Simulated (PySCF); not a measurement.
**BeO: a composite coupled-cluster curve**

Aim: bond length, wavenumber and bond energy of BeO near the limit of CCSD(T), built from two basis sets and any small corrections listed.

Program: PySCF 2.14.0. Level of theory: CCSD(T) on RHF, no relativity in the base curves; scalar relativity is added as a correction. These are calculated values, not measurements.

## (1) The job

* molecule: BeO
* state: singlet, unpaired electrons none
* smaller basis: Be aug-cc-pVTZ, O aug-cc-pVTZ
* larger basis: Be aug-cc-pVQZ, O aug-cc-pVQZ
* frozen core orbitals: 2
* extrapolation: correlation as n⁻³ (n = 3, 4), Hartree–Fock as (n+1)·exp(−9√n)
* corrections: core–valence correlation, scalar relativity
* distances (Å): 1.1713, 1.2245, 1.2777, 1.3310, 1.3842, 1.4508, 1.5173
* masses (u): 9.0122, 15.9949
* dissociation limit: Be + O

The run is started by

```bash
$ OMP_NUM_THREADS=4 python comp.py task.json out
```

## (2) The runs

**Question.** What will these runs give? Wanted: for each run, Re; ωe; ωexe; αe; De.

As calculated:

| level | Re (Å) | ωe (cm⁻¹) | ωexe (cm⁻¹) | αe (cm⁻¹) | De (eV) |
| --- | --- | --- | --- | --- | --- |
| CCSD(T)/aug-cc-pVTZ(-PP) | 1.3456 | 1451.4 | 11.8 | 0.0191 | 4.337 |
| CCSD(T)/aug-cc-pVQZ(-PP) | 1.3387 | 1470.0 | 11.8 | 0.0190 | 4.500 |
| HF/CBS | 1.2908 | 1725.7 | 10.1 | 0.0156 | 1.715 |
| MP2/CBS | 1.3479 | 1412.5 | 11.9 | 0.0203 | 5.455 |
| CCSD/CBS | 1.3209 | 1574.6 | 10.7 | 0.0168 | 4.230 |
| CCSD(T)/CBS | 1.3357 | 1480.8 | 11.9 | 0.0190 | 4.600 |
| CCSD(T)/CBS+CV | 1.3319 | 1487.4 | 11.9 | 0.0190 | 4.643 |
| CCSD(T)/CBS+CV+SR | 1.3318 | 1486.6 | 11.9 | 0.0191 | 4.632 |

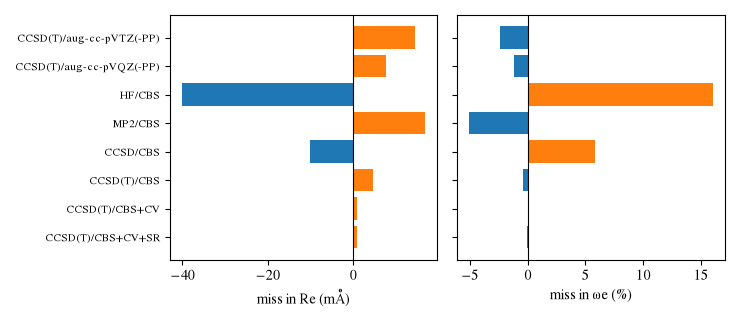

How far each level lies from the measured constants.

The last step gives Re = 1.3318 Å, ωe = 1486.6 cm⁻¹ and De = 4.632 eV; the smaller basis alone is off from it by +13.8 mÅ and -0.30 eV. Near the minimum the mean field binds by 1.67 eV and correlation adds 2.93 eV of binding. Measured (Huber and Herzberg, Constants of Diatomic Molecules, 1979): Re = 1.3309 Å, ωe = 1487.32 cm⁻¹, so the last step misses by +0.9 mÅ and -0.7 cm⁻¹. T1 is 0.041, large enough to doubt a single reference. Spin–orbit coupling and excitations beyond (T) are left out.

**Sources of the measured values.**

Huber and Herzberg, Constants of Diatomic Molecules, 1979 reports, for the gas: bond length Re 1.3309 Å; harmonic wavenumber ωe 1487.32 cm⁻¹.
